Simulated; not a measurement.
# Cs3B4P4: from a guess to a relaxed structure, part 2 of 3

Where does this trial cell of Cs3B4P4 go when cell and atoms are let free?

DFT PBE, scalar-relativistic, plane waves, PAW.

## 3. A loose first relaxation

Contents of input.yaml:

```yaml
crystal:
  lattice:
    - [6.02597831, 0.0, 0.0]
    - [-3.01298916, 5.2186503, 0.0]
    - [0.0, 0.0, 6.13873392]
  atoms:
    - { symbol: Cs, position: [0.83333333, 0.66666667, 0.57768814] }
    - { symbol: Cs, position: [0.83333333, 0.16666667, 0.57768814] }
    - { symbol: Cs, position: [0.33333333, 0.16666667, 0.57768814] }
    - { symbol: B, position: [0.0, 0.0, 0.0] }
    - { symbol: B, position: [0.0, 0.5, 0.0] }
    - { symbol: B, position: [0.5, 0.0, 0.0] }
    - { symbol: B, position: [0.5, 0.5, 0.0] }
    - { symbol: P, position: [0.16666667, 0.33333333, 0.15537628] }
    - { symbol: P, position: [0.16666667, 0.83333333, 0.15537628] }
    - { symbol: P, position: [0.66666667, 0.33333333, 0.15537628] }
    - { symbol: P, position: [0.66666667, 0.83333333, 0.15537628] }
basis:
  ecutwfc: 420
kpoints:
  mp_grid: { grid: [3, 3, 4] }
hamiltonian:
  xc: pbe
scf:
  occupations: { method: gaussian, width: 0.1 }
  lower_state_search: "off"
output:
  forces: true
  stress: true
  eigenvalues: true
relax:
  adjacent_minimum: "off"
  f_tol: 0.04
  max_steps: 70
  cell: { stress_tol: 0.4 }
```

The run is started by

```sh
> dft run input.yaml --threads 1 --pin off --max-ram 2560MiB --backend cpu --events-out ev --progress --plain --runs-dir out
```

The program printed:

```text
Warning: RAYON_NUM_THREADS=1 ignored (pool sized by the plan → 1); use --threads N
Engine: dft, x86_64-unknown-linux-gnu
Pseudopotentials: kind: paw
Pseudopotential: Cs, paw, valence charge 9, recommended cutoff 420 eV (normal), Cs.paw
Pseudopotential: B, paw, valence charge 3, recommended cutoff 420 eV (normal), B.paw
Pseudopotential: P, paw, valence charge 5, recommended cutoff 420 eV (normal), P.paw
Functional definition: PBE
  parameter kappa = 0.804
  parameter beta = 0.06672455060314922
  exchange = pbe_x(kappa = kappa, mu = beta*pi^2/3)
  correlation = pbe_c(beta = beta)
Crystal: 11 atoms, lattice volume = 193.048 Å³
Basis set: ecut = 420 eV, 3807 PW (Γ), exchange–correlation on 90×90×90 points (8 copies of the dense FFT grid, shifted against one another)
Bands: 41, of which v1, the nominal top of the filled ones, is band 30 counted from 1 (29 counted from 0)
Symmetry: 6 space group operations
Space group: P3m1 (ITA 156), of the structure as read, at distance tolerance 5.8e-5 Å
k-points: 10 of 36 (time reversal used)
Non-local potential: Cs, projectors of the file, l = 0: 3, l = 1: 2, l = 2: 2, l = 3: 2
Non-local potential: B, projectors of the file, l = 0: 2, l = 1: 2, l = 2: 1
Non-local potential: P, projectors of the file, l = 0: 2, l = 1: 2, l = 2: 2
PAW form: soft (Blöchl's): semilocal exchange-correlation on the pseudo side does not see the compensation charge
PAW one-centre angular grid: Cs, 194 points (default); XC on 64 Gauss nodes
PAW one-centre angular grid: B, 110 points (default); XC on 64 Gauss nodes
PAW one-centre angular grid: P, 110 points (default); XC on 64 Gauss nodes
Initial density: superposition of atomic densities (neutral atoms: chi_scale 0, normalization atom), corrected by the library's trained network
Initial wavefunctions: pseudopotential atomic-orbital guess
Functional: x = pbe(κ = 0.804, μ = 0.2195149727645171), c = pbe(β = 0.06672455060314922)
SCF iter   1: F=—  HF=-20649.814882 eV  |F-HF|=—  |Δ(HF+E_count)|=         —  Δρ=6.44e-3  dr2=1.74e-1  ethr=1.77e-3  ⟨swp⟩=14.2  Hψ=2954  notcnv=0  defer=4
preconditioner: auto → LDOS  [metal: Δε(μ)=0.073 eV  Ē_g=9.697 eV  σ=0.100 eV  W_gap=0.38  n_scr=28 (ndim 8)  ℏωp=19.5 eV  f_vac=0.014  D(μ)=13.12/eV (n_scr^D=144)  β→1.0]
SCF iter   2: F=—  HF=-20649.804359 eV  |F-HF|=—  |Δ(HF+E_count)|=   1.05e-2  Δρ=5.76e-3  dr2=1.05e-1  ethr=2.94e-4  ⟨swp⟩=2.6  Hψ=841  notcnv=0  defer=43
SCF iter   3: F=—  HF=-20649.787141 eV  |F-HF|=—  |Δ(HF+E_count)|=   1.72e-2  Δρ=1.46e-3  dr2=7.45e-3  ethr=1.77e-4  ⟨swp⟩=2.2  Hψ=546  notcnv=0  defer=43
SCF iter   4: F=—  HF=-20649.787268 eV  |F-HF|=—  |Δ(HF+E_count)|=   1.27e-4  Δρ=6.50e-4  dr2=2.22e-3  ethr=1.26e-5  ⟨swp⟩=2.1  Hψ=517  notcnv=0  defer=43
SCF iter   5: F=—  HF=-20649.787078 eV  |F-HF|=—  |Δ(HF+E_count)|=   1.90e-4  Δρ=3.24e-4  dr2=5.82e-4  ethr=3.76e-6  ⟨swp⟩=2.6  Hψ=560  notcnv=0  defer=43
SCF iter   6: F=—  HF=-20649.787007 eV  |F-HF|=—  |Δ(HF+E_count)|=   7.12e-5  Δρ=1.84e-4  dr2=1.58e-4  ethr=9.86e-7  ⟨swp⟩=2.0  Hψ=487  notcnv=0  defer=43
SCF iter   7: F=—  HF=-20649.786983 eV  |F-HF|=—  |Δ(HF+E_count)|=   2.42e-5  Δρ=6.58e-5  dr2=2.08e-5  ethr=2.68e-7  ⟨swp⟩=2.2  Hψ=501  notcnv=0  defer=43
SCF iter   8: F=—  HF=-20649.787008 eV  |F-HF|=—  |Δ(HF+E_count)|=   2.52e-5  Δρ=2.42e-5  dr2=3.86e-6  ethr=3.53e-8  ⟨swp⟩=2.1  Hψ=563  notcnv=0  defer=34
SCF iter   9: F=—  HF=-20649.787007 eV  |F-HF|=—  |Δ(HF+E_count)|=   2.59e-7  Δρ=1.04e-5  dr2=5.52e-7  ethr=6.55e-9  ⟨swp⟩=2.2  Hψ=620  notcnv=0  defer=34
SCF iter  10: F=-20649.787007 eV  HF=-20649.787007 eV  |F-HF|=4.75e-8  |Δ(HF+E_count)|=   6.93e-9  Δρ=4.01e-6  dr2=7.59e-8  ethr=1.69e-10  ⟨swp⟩=11.2  Hψ=2397  notcnv=0
SCF 1 converged in 10 iterations: F = -20649.787007 eV  dr2 = 7.59e-8
relax step   1: F+E_penalty+E_count = -20649.78700740 eV  Δ(F+E_penalty+E_count) = +0.000e0 eV  max|allowed force component| = 4.360e0 eV/Å  Δτ_max = 0.0000 Å  P = +16.163 GPa  Ω = 193.048 Å³  (10 SCF iters, dr2 threshold 1.00e-7 eV, accepted)
Crystal: 11 atoms, lattice volume = 212.156 Å³
Basis set: ecut = 420 eV, 4185 PW (Γ), exchange–correlation on 90×90×90 points (8 copies of the dense FFT grid, shifted against one another)
Initial density: handed on by an earlier stage of this run
Initial wavefunctions: those handed on with the density
iter 1 solved again at ethr=1.04e-3 eV; its pass at ethr=3.10e-3 eV (dr2=6.11e-1 eV) is discarded
SCF iter   1: F=—  HF=-20655.077879 eV  |F-HF|=—  |Δ(HF+E_count)|=         —  Δρ=1.06e-2  dr2=6.10e-1  ethr=1.04e-3  ⟨swp⟩=2.0  Hψ=2788  notcnv=0
preconditioner: auto → LDOS  [metal: Δε(μ)=0.017 eV  Ē_g=9.837 eV  σ=0.100 eV  W_gap=0.09  n_scr=28 (ndim 8)  ℏωp=18.6 eV  f_vac=0.017  D(μ)=6.57/eV (n_scr^D=58)  β→1.0]
SCF iter   2: F=—  HF=-20654.915512 eV  |F-HF|=—  |Δ(HF+E_count)|=   1.62e-1  Δρ=5.86e-3  dr2=9.40e-2  ethr=1.03e-3  ⟨swp⟩=3.9  Hψ=895  notcnv=0  defer=8
SCF iter   3: F=—  HF=-20654.902710 eV  |F-HF|=—  |Δ(HF+E_count)|=   1.28e-2  Δρ=2.19e-3  dr2=3.28e-2  ethr=1.59e-4  ⟨swp⟩=2.0  Hψ=705  notcnv=0  defer=27
SCF iter   4: F=—  HF=-20654.895413 eV  |F-HF|=—  |Δ(HF+E_count)|=   7.30e-3  Δρ=8.94e-4  dr2=5.29e-3  ethr=5.56e-5  ⟨swp⟩=2.0  Hψ=456  notcnv=0  defer=27
SCF iter   5: F=—  HF=-20654.894256 eV  |F-HF|=—  |Δ(HF+E_count)|=   1.16e-3  Δρ=1.95e-4  dr2=1.50e-4  ethr=8.96e-6  ⟨swp⟩=2.0  Hψ=499  notcnv=0  defer=27
SCF iter   6: F=—  HF=-20654.894288 eV  |F-HF|=—  |Δ(HF+E_count)|=   3.15e-5  Δρ=8.89e-5  dr2=2.89e-5  ethr=2.54e-7  ⟨swp⟩=2.0  Hψ=679  notcnv=0  defer=22
SCF iter   7: F=—  HF=-20654.894289 eV  |F-HF|=—  |Δ(HF+E_count)|=   9.27e-7  Δρ=4.04e-5  dr2=1.02e-5  ethr=4.90e-8  ⟨swp⟩=2.3  Hψ=603  notcnv=0  defer=22
SCF iter   8: F=-20654.894287 eV  HF=-20654.894287 eV  |F-HF|=6.72e-7  |Δ(HF+E_count)|=   1.57e-6  Δρ=1.42e-5  dr2=9.43e-7  ethr=1.86e-9  ⟨swp⟩=11.8  Hψ=2429  notcnv=0
SCF 2 converged in 8 iterations: F = -20654.894287 eV  dr2 = 9.43e-7
relax step   2: F+E_penalty+E_count = -20654.89428669 eV  Δ(F+E_penalty+E_count) = -5.107e0 eV  max|allowed force component| = 3.447e0 eV/Å  Δτ_max = 0.1359 Å  P = +7.229 GPa  Ω = 212.156 Å³  energy of the carried Pulay correction = -6.332e-3 eV  (8 SCF iters, dr2 threshold 1.10e-6 eV, accepted)
Crystal: 11 atoms, lattice volume = 229.448 Å³
Basis set: ecut = 420 eV, 4413 PW (Γ), exchange–correlation on 90×90×90 points (8 copies of the dense FFT grid, shifted against one another)
iter 1 solved again at ethr=3.27e-4 eV; its pass at ethr=3.10e-3 eV (dr2=1.93e-1 eV) is discarded
SCF iter   1: F=—  HF=-20658.305468 eV  |F-HF|=—  |Δ(HF+E_count)|=         —  Δρ=8.07e-3  dr2=1.94e-1  ethr=3.27e-4  ⟨swp⟩=1.4  Hψ=2803  notcnv=0
preconditioner: auto → LDOS  [insulator: Δε(μ)=0.135 eV  Ē_g=9.920 eV  σ=0.100 eV  W_gap=0.65  n_scr=40 (ndim 8)  ℏωp=17.8 eV  f_vac=0.032  D(μ)=4.79/eV (n_scr^D=26)  ε∞_Penn≈4.2  β→1.0]
SCF iter   2: F=—  HF=-20658.282551 eV  |F-HF|=—  |Δ(HF+E_count)|=   2.29e-2  Δρ=3.04e-3  dr2=4.37e-2  ethr=3.27e-4  ⟨swp⟩=3.2  Hψ=845  notcnv=0
SCF iter   3: F=—  HF=-20658.271944 eV  |F-HF|=—  |Δ(HF+E_count)|=   1.06e-2  Δρ=8.28e-4  dr2=3.67e-3  ethr=7.40e-5  ⟨swp⟩=2.6  Hψ=725  notcnv=0
SCF iter   4: F=—  HF=-20658.271553 eV  |F-HF|=—  |Δ(HF+E_count)|=   3.91e-4  Δρ=2.90e-4  dr2=3.67e-4  ethr=6.22e-6  ⟨swp⟩=3.0  Hψ=786  notcnv=0
SCF iter   5: F=—  HF=-20658.271612 eV  |F-HF|=—  |Δ(HF+E_count)|=   5.97e-5  Δρ=1.02e-4  dr2=5.93e-5  ethr=6.21e-7  ⟨swp⟩=2.1  Hψ=586  notcnv=0
SCF iter   6: F=—  HF=-20658.271614 eV  |F-HF|=—  |Δ(HF+E_count)|=   1.75e-6  Δρ=3.30e-5  dr2=6.15e-6  ethr=1.00e-7  ⟨swp⟩=2.1  Hψ=573  notcnv=0
SCF iter   7: F=-20658.271615 eV  HF=-20658.271615 eV  |F-HF|=1.31e-7  |Δ(HF+E_count)|=   1.25e-6  Δρ=1.13e-5  dr2=8.87e-7  ethr=1.86e-9  ⟨swp⟩=12.7  Hψ=2315  notcnv=0
SCF 3 converged in 7 iterations: F = -20658.271615 eV  dr2 = 8.87e-7
relax step   3: F+E_penalty+E_count = -20658.27161511 eV  Δ(F+E_penalty+E_count) = -3.377e0 eV  max|allowed force component| = 1.434e0 eV/Å  Δτ_max = 0.1452 Å  P = +0.734 GPa  Ω = 229.448 Å³  energy of the carried Pulay correction = -1.157e-2 eV  (7 SCF iters, dr2 threshold 1.10e-6 eV, accepted)
[... 13 lines left out ...]
relax step   4: F+E_penalty+E_count = -20658.75792734 eV  Δ(F+E_penalty+E_count) = -4.863e-1 eV  max|allowed force component| = 9.368e-1 eV/Å  Δτ_max = 0.1991 Å  P = -2.581 GPa  Ω = 245.271 Å³  energy of the carried Pulay correction = -1.601e-2 eV  (8 SCF iters, dr2 threshold 1.10e-6 eV, accepted)
[... 12 lines left out ...]
relax step   5: F+E_penalty+E_count = -20658.98290820 eV  Δ(F+E_penalty+E_count) = -2.250e-1 eV  max|allowed force component| = 7.114e-1 eV/Å  Δτ_max = 0.1052 Å  P = -1.574 GPa  Ω = 239.134 Å³  energy of the carried Pulay correction = -1.433e-2 eV  (7 SCF iters, dr2 threshold 1.10e-6 eV, accepted)
[... 13 lines left out ...]
relax step   6: F+E_penalty+E_count = -20659.17185822 eV  Δ(F+E_penalty+E_count) = -1.890e-1 eV  max|allowed force component| = 1.862e-1 eV/Å  Δτ_max = 0.2000 Å  P = -0.538 GPa  Ω = 233.851 Å³  energy of the carried Pulay correction = -1.284e-2 eV  (8 SCF iters, dr2 threshold 1.10e-6 eV, accepted)
[... 12 lines left out ...]
relax step   7: F+E_penalty+E_count = -20659.19801124 eV  Δ(F+E_penalty+E_count) = -2.615e-2 eV  max|allowed force component| = 1.272e-2 eV/Å  Δτ_max = 0.1110 Å  P = +0.077 GPa  Ω = 232.623 Å³  energy of the carried Pulay correction = -1.249e-2 eV  (7 SCF iters, dr2 threshold 1.10e-6 eV, accepted)
[... 10 lines left out ...]
relax step   8: F+E_penalty+E_count = -20659.24866281 eV  Δ(F+E_penalty+E_count) = -5.065e-2 eV  max|allowed force component| = 1.171e-2 eV/Å  Δτ_max = 0.0000 Å  P = +0.334 GPa  Ω = 232.623 Å³  stress off target by 5.77e-1 GPa  SCF on the basis re-selected at this cell (its energy is not comparable with the rows above)  (6 SCF iters)
[... 11 lines left out ...]
relax step   9: F+E_penalty+E_count = -20659.25047805 eV  Δ(F+E_penalty+E_count) = -1.815e-3 eV  max|allowed force component| = 7.570e-3 eV/Å  Δτ_max = 0.0049 Å  P = -0.015 GPa  Ω = 233.089 Å³  energy of the carried Pulay correction = -1.683e-4 eV  (6 SCF iters, dr2 threshold 8.33e-7 eV, accepted)
iter 1 solved again at ethr=4.27e-8 eV; its pass at ethr=3.10e-3 eV (dr2=2.52e-5 eV) is discarded
SCF iter   1: F=—  HF=-20659.250776 eV  |F-HF|=—  |Δ(HF+E_count)|=         —  Δρ=9.62e-6  dr2=1.28e-7  ethr=4.27e-8  ⟨swp⟩=5.6  Hψ=4308  notcnv=0
preconditioner: auto → LDOS  [metal: Δε(μ)=0.141 eV  Ē_g=10.131 eV  σ=0.100 eV  W_gap=0.50  n_scr=40 (ndim 8)  ℏωp=17.7 eV  f_vac=0.030  D(μ)=5.99/eV (n_scr^D=40)  β→1.0]
SCF iter   2: F=—  HF=-20659.250702 eV  |F-HF|=—  |Δ(HF+E_count)|=   7.49e-5  Δρ=3.48e-6  dr2=6.80e-8  ethr=2.17e-10  ⟨swp⟩=3.0  Hψ=767  notcnv=0
SCF iter   3: F=—  HF=-20659.250702 eV  |F-HF|=—  |Δ(HF+E_count)|=   1.74e-8  Δρ=1.59e-6  dr2=1.21e-8  ethr=1.15e-10  ⟨swp⟩=2.3  Hψ=672  notcnv=0
SCF iter   4: F=-20659.250702 eV  HF=-20659.250702 eV  |F-HF|=6.33e-10  |Δ(HF+E_count)|=  7.97e-10  Δρ=7.48e-7  dr2=1.83e-9  ethr=1.19e-11  ⟨swp⟩=11.5  Hψ=2014  notcnv=0
SCF 10 converged in 4 iterations: F = -20659.250702 eV  dr2 = 1.83e-9
relax step  10: F+E_penalty+E_count = -20659.25070153 eV  Δ(F+E_penalty+E_count) = -2.235e-4 eV  max|allowed force component| = 7.435e-3 eV/Å  Δτ_max = 0.0000 Å  P = -0.016 GPa  Ω = 233.089 Å³  stress off target by 7.08e-2 GPa  SCF on the basis re-selected at this cell (its energy is not comparable with the rows above)  (4 SCF iters)
basis re-selected at this cell: Δ(F+E_penalty+E_count) = -2.235e-4 eV, ΔP = -0.000 GPa vs the last step (what re-selecting the basis moved, of the pressure what is left beyond the Pulay correction that the steps carried, after the strain that the cell walked since its last selection, with what the two solves' SCF thresholds leave and, on support functions, any second-order correction that the steps lacked; it is no measure of the basis error at this ecutwfc). This SCF's stress stands 7.08e-2 GPa from its target on what of the cell is left free (relax.cell.stress_tol is 4.00e-1 GPa) and its largest allowed force component is 7.43e-3 eV/Å (relax.f_tol is 4.00e-2 eV/Å): within both
SCF converged after 4 iterations
Free energy (F): -20659.250702 eV
Harris-Foulkes:  -20659.250702 eV  (|F-HF|=6.33e-10)
Internal energy: -20659.220743 eV  (E = F + TS)
E sigma→0 (E₀):  -20659.235722 eV
Entropy (-TS):   -0.029959 eV (-2.724 meV/atom)
Fermi energy:    8.616806 eV
--- Per-component energies (eV) ---
  E_band       = -50.194513
  E_kinetic    = 908.875199
  E_local      = -1076.494814  (includes V_loc(G=0)·N_el)
  E_nonlocal   = 269.315498
  E_hartree    = 365.254932
  E_xc         = -900.933123
  E_vxc        = -780.020640  (∫ρ·V_xc dr)
  E_paw        = -17791.515383  (= ΣΔE_a)
  E_vpaw       = -102.379685  (= ΣTr[D̂ρ^β])
  E_aug_tail   = -0.000003  (compensation charges beyond the density's cutoff)
  E_ewald      = -2433.723048
  E_smearing   = -0.029959  (= −TS)
  E_closure    = 0.000000  (closes the sum)
  Σ components = -20659.250702   (vs F -20659.250702, Δ=0.00e0)
--- Forces (eV/Å), atoms counted from 1 ---
  atom   1  Cs     0.00000000    -0.00042405    -0.00018576
  atom   2  Cs    -0.00036723     0.00021202    -0.00018576
  atom   3  Cs     0.00036723     0.00021202    -0.00018576
  atom   4  B     -0.00000000    -0.00000000     0.00128002
  atom   5  B     -0.00643879    -0.00371744     0.00075149
  atom   6  B     -0.00000000     0.00743488     0.00075149
  atom   7  B      0.00643879    -0.00371744     0.00075149
  atom   8  P      0.00000000    -0.00245260    -0.00120754
  atom   9  P     -0.00212401     0.00122630    -0.00120754
  atom  10  P      0.00000000     0.00000000     0.00063663
  atom  11  P      0.00212401     0.00122630    -0.00120754
  max |Σ_I F_I| component: 8.77e-6 eV/Å
--- Stress (GPa, compression-positive) ---
       -0.058805       0.000000      -0.000000
        0.000000      -0.058805       0.000000
       -0.000000       0.000000       0.070826
  P = ⅓ Tr σ = -0.0156 GPa (-0.156 kbar)
--- Band table (eV; the first three rows and the last of 10) ---
  k-point 0: bands = ["-15.3838", "-14.5758", "-14.5758", "-5.8226", "-4.5195", "-3.5943", "-3.5943", "-3.1132", "-2.5457", "-2.5457", "-2.4217", "-1.3369", "-1.3369", "-0.6323", "-0.6323", "-0.5240", "-0.5122", "-0.0975", "-0.0975", "3.8566", "3.9324", "3.9324", "4.1975", "4.9382", "5.4714", "5.4714", "5.7250", "5.7250", "8.3320", "8.3414", "8.8560", "8.8560", "9.0459", "9.2057", "9.2057", "10.1144", "10.8879", "10.8879", "11.4408", "11.5895", "11.5895"]
  k-point 1: bands = ["-15.3817", "-14.5750", "-14.5750", "-5.9379", "-4.4335", "-3.5162", "-3.5162", "-3.2612", "-2.6926", "-2.6926", "-2.1042", "-1.5922", "-1.5922", "-0.5053", "-0.4842", "-0.2475", "-0.2475", "-0.0967", "-0.0967", "3.5904", "3.8254", "3.9120", "3.9120", "5.3846", "5.7280", "5.7280", "5.7782", "5.7782", "7.4847", "8.3160", "8.3160", "9.1462", "9.3880", "9.3880", "9.6385", "10.1254", "10.9255", "11.0250", "11.0250", "11.4591", "11.5178"]
  k-point 2: bands = ["-15.3797", "-14.5742", "-14.5742", "-6.0416", "-4.3238", "-3.4250", "-3.4123", "-3.4123", "-2.8515", "-2.8515", "-1.7966", "-1.7631", "-1.7631", "-0.4984", "-0.3962", "-0.0978", "-0.0978", "0.0509", "0.0509", "2.9890", "3.7945", "3.8935", "3.8935", "5.7310", "5.7310", "5.9305", "6.1154", "6.1154", "7.2168", "7.9175", "7.9175", "9.4970", "9.6570", "9.6570", "9.7232", "9.7448", "10.6208", "10.7977", "10.7977", "11.0632", "11.0632"]
  k-point 9: bands = ["-15.0092", "-15.0045", "-14.5812", "-4.9894", "-4.9181", "-4.7566", "-2.9453", "-2.9324", "-2.8237", "-2.4107", "-1.3595", "-1.3436", "-1.3417", "-1.3398", "-1.3235", "-0.8317", "-0.3397", "1.8131", "2.1056", "2.1128", "2.1420", "3.7131", "3.7516", "3.8297", "4.2682", "4.3297", "4.5251", "6.8233", "7.9329", "10.2205", "10.2421", "10.4047", "10.6858", "10.7058", "10.9804", "10.9852", "11.7201", "11.9416", "12.1555", "12.1688", "12.2375"]
--- Relaxed structure (8 steps of the walk, 8 accepted, 2 SCFs on fresh bases) ---
  F+E_penalty+E_count = -20659.25070153 eV   max|allowed force component| = 7.435e-3 eV/Å   (the final SCF, on the basis selected at the relaxed cell)
  cell:  # Å, volume = 233.0893 Å³
    - [6.672094778623531, 3.196274251200377e-9, 9.840600593903731e-27]
    - [-3.33604739207982, 5.778203573147352, 1.7789754262042156e-17]
    - [1.5919836703487628e-32, 2.0926209207069744e-17, 6.045987196156335]
  atoms:
    - { symbol: Cs, position: [0.8334951880906838, 0.6669903761813677, 0.5777220045342408] }
    - { symbol: Cs, position: [0.833495188090684, 0.16650481190931615, 0.5777220045342408] }
    - { symbol: Cs, position: [0.3330096238186324, 0.16650481190931618, 0.5777220045342408] }
    - { symbol: B, position: [3.4407708794875284e-17, -4.7057075272998706e-17, 0.07751879346177863] }
    - { symbol: B, position: [0.0017105576791086872, 0.5008552788395544, 0.07762141068592479] }
    - { symbol: B, position: [0.49914472116044567, -0.0017105576791088064, 0.07762141068592479] }
    - { symbol: B, position: [0.4991447211604456, 0.5008552788395543, 0.07762141068592479] }
    - { symbol: P, position: [0.16738451180769814, 0.3347690236153963, 0.07780061001605167] }
    - { symbol: P, position: [0.16738451180769795, 0.8326154881923017, 0.07780061001605167] }
    - { symbol: P, position: [0.6666666666666669, 0.33333333333333337, 0.07761867082956979] }
    - { symbol: P, position: [0.6652309763846038, 0.8326154881923019, 0.07780061001605167] }
```

Run time: 3.3 min. Hardware: 1 thread of Intel Xeon at 2.50GHz (Skylake/Cascade Lake), shared host; peak memory 0.48 GiB.

Step by step:

```csv
step,energy from step 1 (eV/cell),largest force component (eV/Å),pressure (GPa),volume (Å³)
1,0.0000,4.3598,16.16,193.05
2,-5.1073,3.4473,7.23,212.16
3,-8.4846,1.4335,0.73,229.45
4,-8.9709,0.9368,-2.58,245.27
5,-9.1959,0.7114,-1.57,239.13
6,-9.3849,0.1862,-0.54,233.85
7,-9.4110,0.0127,0.08,232.62
8,-9.4617,0.0117,0.33,232.62
9,-9.4635,0.0076,-0.02,233.09
10,-9.4637,0.0074,-0.02,233.09
```

Step 1 is the start. Steps 8, 10 each repeat the geometry before them on a plane-wave basis chosen anew, so the energy can jump there without any move.

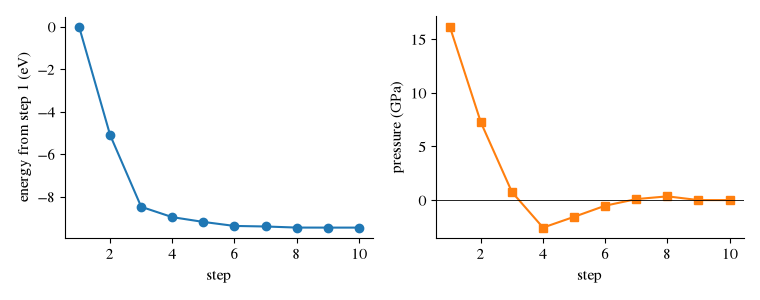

Energy and pressure along the relaxation.

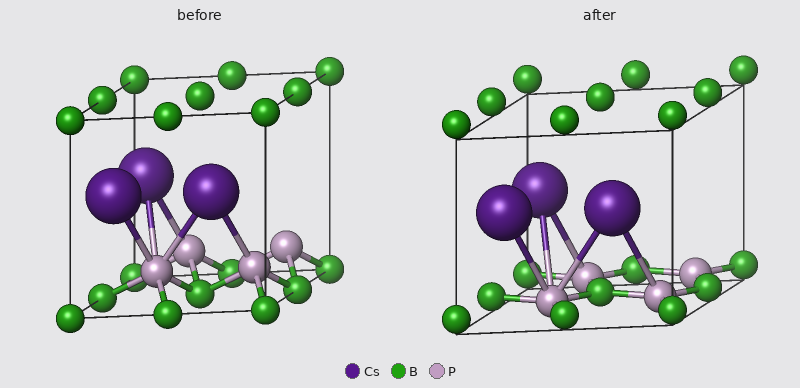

Before and after, at one scale.

|  | before | after | change |
| --- | --- | --- | --- |
| a (Å) | 6.026 | 6.672 | +10.7 % |
| b (Å) | 6.026 | 6.672 | +10.7 % |
| c (Å) | 6.139 | 6.046 | -1.5 % |
| volume (Å³/atom) | 17.55 | 21.19 | +20.7 % |
| shortest distance (Å) | 1.984 | 1.917 | -3.4 % |
| space group (0.01 Å) | P3m1 | P-6m2 | changed |

Forces and stress were held to the start's 6 operations: a distortion of lower symmetry was not tested.

(Part 2 of 3 ends here.)
